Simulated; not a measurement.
# Angle-resolved view of the (100) face of Sb (5-atom slab), part 3 of 3

Aim: the bands that angle-resolved photoemission would see on the (100) face of Sb (5-atom slab), and the vacuum level.

DFT, r2SCAN, plane-wave PAW, default files, scalar-relativistic (the session's first sound run).

So far, work function, upper face (eV): step 3 (relaxation) 4.29; step 4 (layer-resolved bands, DOS and potential) 4.26.

This is not the structure that Sb takes at ambient pressure and room temperature (space group No. 166); it is a model or a phase of other conditions.

## (5) With spin–orbit coupling

This step: DFT, r2SCAN, plane-wave PAW, default files, with spin-orbit coupling.

Spin–orbit coupling splits and shifts levels of heavy atoms, so the bands are solved again with spinors.

input.yaml

```yaml
crystal:
  lattice:
    - [3.16, 0.0, 0.0]
    - [0.0, 3.16, 0.0]
    - [0.0, 0.0, 26.64]
  atoms:
    - { symbol: Sb, position: [1.0, 1.0, 0.7279565074] }
    - { symbol: Sb, position: [1.0, 1.0, 0.6188816541] }
    - { symbol: Sb, position: [1.0, 1.0, 0.5] }
    - { symbol: Sb, position: [1.0, 1.0, 0.3811183459] }
    - { symbol: Sb, position: [1.0, 1.0, 0.2720434926] }
kpoints:
  mp_grid: { grid: [12, 12, 1] }
  band_path:
    path: [[0.5, 0.5, 0.0], [0.0, 0.0, 0.0], [0.5, 0.0, 0.0], [0.5, 0.5, 0.0]]
    npoints: 20
scf:
  occupations: { method: fermi_dirac, width: 0.05 }
  n_extra_bands: 20
hamiltonian:
  xc: r2scan
  pseudopotentials: { kind: paw_fr }
output:
  forces: true
  write_potential: true
  volumetric_format: []
  fatbands: true
magnetization:
  noncollinear: true
  spin_orbit: true
```

Launch:

```sh
$ dft run input.yaml --threads 4 --pin off --max-ram 8192MiB --backend cpu --events-out ev --progress --plain --runs-dir out
```

Numbers of over 12 decimals in the logs are rounded to 6 here.

Output:

```text
[...]
non-collinear run that drives no moment, with spin-orbit: no starting moment large enough to seed its density (crystal.atoms[].spin), no starting occupations that ask for one, no magnetisation constraint and no magnetic field, so the semilocal B_xc is pinned to zero
Crystal: 5 atoms, lattice volume = 266.016 Å³
Basis set: ecut = 500 eV, 6717 PW (Γ), exchange–correlation on 96×96×800 points (64 copies of the dense FFT grid, shifted against one another)
Bands: 95, of which v1, the nominal top of the filled ones, is band 75 counted from 1 (74 counted from 0)
Symmetry: 16 space group operations + 16 with time reversal
[...]
k-points: 28 of 144
Projection manifold: j_resolved (fully-relativistic pseudo-atomic orbitals)
[...]
SCF iter  11: F=-32440.820222 eV  HF=-32440.820222 eV  |F-HF|=4.44e-10  |Δ(HF+E_count)|=   3.99e-9  Δρ=8.09e-7  dr2=3.50e-9  dr2_τ=3.05e-11  dr2_m=0.00e0 (ungated)  ethr=1.33e-10  |M|=0.00e0 ∫|m|=0.00e0 μB  |m|>n=0.0e0 m-floor=0.0e0 τ_xc=0.0e0  ⟨swp⟩=18.7  Hψ=21767  notcnv=0
SCF 1 converged in 11 iterations: F = -32440.820222 eV  dr2 = 3.50e-9
[...]
SCF converged after 11 iterations
Magnetization: |M| = 0.0000 μB,  M = (+0.0000, +0.0000, +0.0000) μB
Absolute magnetization: 0.0000 μB (∫|m|)
  site 0: m = (+0.0000, +0.0000, +0.0000) μB, |m| = 0.0000 μB  (R = 1.20 Å)
  site 1: m = (+0.0000, +0.0000, +0.0000) μB, |m| = 0.0000 μB  (R = 1.20 Å)
  site 2: m = (+0.0000, +0.0000, +0.0000) μB, |m| = 0.0000 μB  (R = 1.30 Å)
  site 3: m = (+0.0000, +0.0000, +0.0000) μB, |m| = 0.0000 μB  (R = 1.20 Å)
  site 4: m = (+0.0000, +0.0000, +0.0000) μB, |m| = 0.0000 μB  (R = 1.20 Å)
Free energy (F): -32440.820222 eV
[...]
Internal energy: -32440.785470 eV  (E = F + TS)
E sigma→0 (E₀):  -32440.802846 eV
Entropy (-TS):   -0.034752 eV (-6.950 meV/atom)
Fermi energy:    3.674229 eV
[...]
--- Forces (eV/Å), atoms counted from 1 ---
  atom   1  Sb    -0.00000000     0.00000000     0.02106034
  atom   2  Sb    -0.00000000    -0.00000000    -0.10831474
  atom   3  Sb     0.00000000     0.00000000     0.00000000
  atom   4  Sb    -0.00000000    -0.00000000     0.10831474
  atom   5  Sb    -0.00000000     0.00000000    -0.02106034
  max |Σ_I F_I| component: 3.47e-18 eV/Å
--- Band table (eV; the first three rows and the last of 28) ---
  k-point 0: bands = [... 71 lower, 6.6207, 6.7175, 6.7175, 7.1034, 7.1034, 7.3111, 7.3111, 7.4102, ... 16 higher]
  k-point 1: bands = [... 71 lower, 5.8019, 6.0794, 6.0794, 6.5185, 6.5185, 6.9793, 6.9793, 7.1592, ... 16 higher]
  k-point 2: bands = [... 71 lower, 4.4009, 4.6717, 4.6717, 5.3463, 5.3463, 5.7307, 5.7307, 6.2401, ... 16 higher]
  k-point 27: bands = [... 71 lower, 1.0745, 1.3019, 1.3019, 1.5053, 1.5053, 1.8078, 1.8078, 2.1309, ... 16 higher]
```

Wall time 5.8 min (4 threads of Arm Neoverse V2, shared host); peak memory 3.5 GiB.

Numbers from this step:

- free energy: -32440.8202 eV
- energy at zero smearing: -32440.8028 eV
- smearing term TS: 0.03475 eV
- Fermi energy: 3.674 eV
- work function, upper face: 4.248 eV
- work function, lower face: 4.248 eV

Electronic bands along the path, in eV, zero at the Fermi level; # counts the bands kept:

```tsv
point	#9	#10	#15	#16	#19	#20	#23	#24
M	-3.05	-3.05	-2.17	-2.17	-1.54	-1.54	0.05	0.05
Γ	2.06	2.06	3.43	3.43	3.74	3.74	4.37	4.37
X	-3.73	-3.73	0.17	0.17	2.98	2.98	4.33	4.33
M	-3.05	-3.05	-2.17	-2.17	-1.54	-1.54	0.05	0.05
```

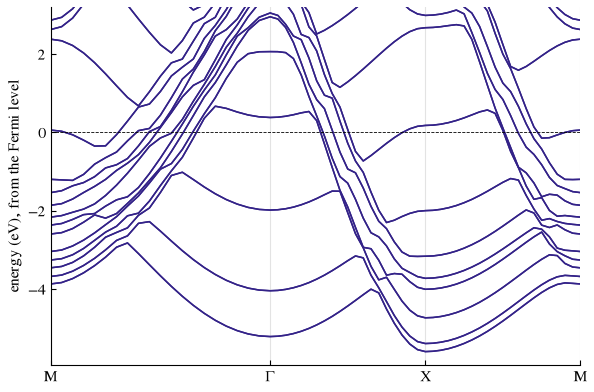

Electronic bands along the path.

Side by side:

```tsv
quantity	this run	base run	difference
work function, upper face (eV)	4.2477	4.2643	-0.0166
work function, lower face (eV)	4.2477	4.2643	-0.0166
```

Of the bands kept, 18 cross the Fermi level on this path (spinor bands, one electron each).

## (6) Spin texture

Spinor states on a small grid round the zone centre. With an inversion centre and no moments every level is a pair of opposite spins, so no net spin is expected.

Edit input.yaml of step 5 so:

```diff
@@ -14,4 +14,13 @@
   band_path:
-    path: [[0.5, 0.5, 0.0], [0.0, 0.0, 0.0], [0.5, 0.0, 0.0], [0.5, 0.5, 0.0]]
-    npoints: 20
+    path:
+      - [-0.2011718, -0.2011718, 0.0]
+      - [-0.1508789, -0.2011718, 0.0]
+      - [-0.1005859, -0.2011718, 0.0]
+      - [-0.050293, -0.2011718, 0.0]
+      - [0.0, -0.2011718, 0.0]
+      - [0.050293, -0.2011718, 0.0]
+      # [... 73 more points ...]
+      - [0.1508789, 0.2011718, 0.0]
+      - [0.2011718, 0.2011718, 0.0]
+    npoints: 1
 scf:
```

Output:

```text
[...]
Crystal: 5 atoms, lattice volume = 266.016 Å³
Basis set: ecut = 500 eV, 6717 PW (Γ), exchange–correlation on 96×96×800 points (64 copies of the dense FFT grid, shifted against one another)
Bands: 95, of which v1, the nominal top of the filled ones, is band 75 counted from 1 (74 counted from 0)
Symmetry: 16 space group operations + 16 with time reversal
[...]
k-points: 28 of 144
Projection manifold: j_resolved (fully-relativistic pseudo-atomic orbitals)
[...]
SCF iter  11: F=-32440.820222 eV  HF=-32440.820222 eV  |F-HF|=4.44e-10  |Δ(HF+E_count)|=   3.99e-9  Δρ=8.09e-7  dr2=3.50e-9  dr2_τ=3.05e-11  dr2_m=0.00e0 (ungated)  ethr=1.33e-10  |M|=0.00e0 ∫|m|=0.00e0 μB  |m|>n=0.0e0 m-floor=0.0e0 τ_xc=0.0e0  ⟨swp⟩=18.7  Hψ=21767  notcnv=0
SCF 1 converged in 11 iterations: F = -32440.820222 eV  dr2 = 3.50e-9
[...]
SCF converged after 11 iterations
Magnetization: |M| = 0.0000 μB,  M = (+0.0000, +0.0000, +0.0000) μB
Absolute magnetization: 0.0000 μB (∫|m|)
  site 0: m = (+0.0000, +0.0000, +0.0000) μB, |m| = 0.0000 μB  (R = 1.20 Å)
  site 1: m = (+0.0000, +0.0000, +0.0000) μB, |m| = 0.0000 μB  (R = 1.20 Å)
  site 2: m = (+0.0000, +0.0000, +0.0000) μB, |m| = 0.0000 μB  (R = 1.30 Å)
  site 3: m = (+0.0000, +0.0000, +0.0000) μB, |m| = 0.0000 μB  (R = 1.20 Å)
  site 4: m = (+0.0000, +0.0000, +0.0000) μB, |m| = 0.0000 μB  (R = 1.20 Å)
Free energy (F): -32440.820222 eV
[...]
Internal energy: -32440.785470 eV  (E = F + TS)
E sigma→0 (E₀):  -32440.802846 eV
Entropy (-TS):   -0.034752 eV (-6.950 meV/atom)
Fermi energy:    3.674229 eV
[...]
--- Forces (eV/Å), atoms counted from 1 ---
  atom   1  Sb    -0.00000000     0.00000000     0.02106034
  atom   2  Sb    -0.00000000    -0.00000000    -0.10831474
  atom   3  Sb     0.00000000     0.00000000     0.00000000
  atom   4  Sb    -0.00000000    -0.00000000     0.10831474
  atom   5  Sb    -0.00000000     0.00000000    -0.02106034
  max |Σ_I F_I| component: 3.47e-18 eV/Å
--- Band table (eV; the first three rows and the last of 28) ---
  k-point 0: bands = [... 71 lower, 6.6207, 6.7175, 6.7175, 7.1034, 7.1034, 7.3111, 7.3111, 7.4102, ... 16 higher]
  k-point 1: bands = [... 71 lower, 5.8019, 6.0794, 6.0794, 6.5185, 6.5185, 6.9793, 6.9793, 7.1592, ... 16 higher]
  k-point 2: bands = [... 71 lower, 4.4009, 4.6717, 4.6717, 5.3463, 5.3463, 5.7307, 5.7307, 6.2401, ... 16 higher]
  k-point 27: bands = [... 71 lower, 1.0745, 1.3019, 1.3019, 1.5053, 1.5053, 1.8078, 1.8078, 2.1309, ... 16 higher]
```

Run time: 6.8 min. Hardware: 4 threads; peak memory 3.6 GiB.

The spin that the program lists for each member of a degenerate pair is arbitrary, and the pair's sum vanishes, so no texture is drawn.

## (7) Outcome

```json
{"work function": "4.26 eV"}
```

What this shows: The Fermi level of the (100) face of Sb (5-atom slab) lies 4.26 eV below the vacuum. No level with weight over 0.3 between −3.0 and 3.0 eV at the labelled points has over 36 % of its weight in the top region and under 6 % in the middle, the test used here for a surface state; levels near these limits can still be surface states of a thicker slab. At 21.2 eV the valence spectrum has its highest listed peaks within 10.8 eV at 1.9 eV (Sb 5p) and 3.2 eV (Sb 5p). At 1486.7 eV the valence spectrum has its highest listed peaks within 13 eV at 0.4 eV (Sb 5p), 1.9 eV (Sb 5p), 3.2 eV (Sb 5p) and 9.9 eV (Sb 5s). The shell named is the one with most of the intensity, cross sections included, not always the one with most states there. In the main run, from 1486.7 eV towards hard X-rays the Sb 5s share grows by 20 points, as its cross section falls more slowly with photon energy than those of the shells it gains on. With spin-orbit coupling on, the work function stays within 0.02 eV. The window's lower edge cuts through the Sb 4d line, so its counts, centres and shares of the area are artefacts of the cut. Small or evenly spaced maxima in the DOS and spectra can be ripples of the k-mesh or the slab's few quantum-well levels. The slab's own atoms span 12.1 Å, so bulk bands appear as a few quantum-well levels, and states of the two faces can mix.

[Logs are printed without paths, hosts, clocks, repeated set-up lines and the standing remarks that a program may print on its own settings, such as how far it seeks lower states.]

[Hosts, paths, dates, database ids (printed as entryN), source tags and the programs' standing remarks are cut or masked in the printed files.]

[Maps of the electrostatic potential energy from the program leave out the sawtooth potential of an applied field or a dipole correction, so their vacuum need not be flat; work functions include it.]
